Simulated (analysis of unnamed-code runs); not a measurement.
# Ga_Na in NaCl: formation energy and charge states

Ga on a Na site (Ga_Na) in NaCl (Fm3̄m), in a supercell of 54 atoms. The energies are PBEsol results of SIESTA. Formation energies are given with chemical potentials of the pure elements. For Na that is the Na-rich limit. Other conditions shift all charge states alike, by an amount that depends on the compounds of Ga too. The solid line is the lowest formation energy, dotted lines continue each charge state, and the slope is the charge.

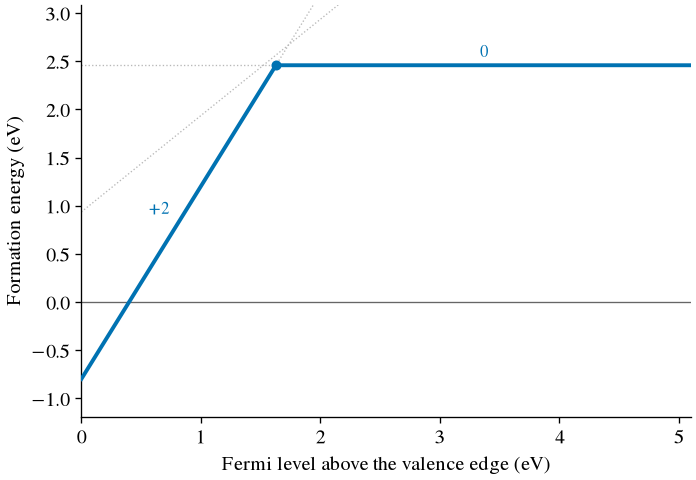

From the valence edge to the conduction edge the lowest charge state goes +2 → 0. The transition level is ε(+2/0) = 1.63 eV, counted from the valence edge. +1 is never the lowest state: the defect goes from +2 straight to 0, which is called negative-U behaviour. The formation energy is negative below about 0.4 eV; the crystal would take up the defect until the Fermi level leaves that range.

| charge state | formation energy at the valence edge (eV) | at the conduction edge (eV) |
| --- | --- | --- |
| +2 | −0.80 | 9.40 |
| +1 | 0.94 | 6.04 |
| 0 | 2.46 | 2.46 |

Charge states from +2 to 0 were run. The corrections for finite cell size reach 1.24 eV. The gap of 5.10 eV is that of PBEsol, which is as a rule too small; with a hybrid functional levels can move by an eV or more too. The chemical potential of Ga is that of the pure element; where a compound with the host's elements holds it more firmly, the true limit is lower, which raises all these energies alike and leaves the levels alone. The host's structure is taken as given; whether NaCl has it at room conditions isn't tested.

Values given without a source come from calculations.

Measured cost of this study's runs, whether or not they are used above (SIESTA, basis DZP), all on 1 thread of Intel Xeon Platinum 8259CL at 2.50GHz (Skylake/Cascade Lake), shared host:

| run | level | formula | atoms | charge | runs | wall time |
| --- | --- | --- | --- | --- | --- | --- |
| SCF | PBEsol | NaCl | 2 | 0 | 2 | 13 s each |
| SCF | PBEsol | NaCl | 54 | 0 | 2 | 3 to 3.3 min each |
| relaxation | PBEsol | Na26GaCl27 | 54 | 0 | 1 | 16 min |
| relaxation | PBEsol, spin-polarised | Na26GaCl27 | 54 | +1 | 1 | 25 min |
| relaxation | PBEsol | Na26GaCl27 | 54 | +2 | 1 | 46 min |
| SCF | PBEsol | Na26GaCl27 | 54 | 0 | 1 | 3.8 min |
| SCF | PBEsol | Na26GaCl27 | 54 | +2 | 1 | 4.2 min |
| SCF | PBEsol, spin-polarised | Na26GaCl27 | 54 | +1 | 1 | 6.8 min |
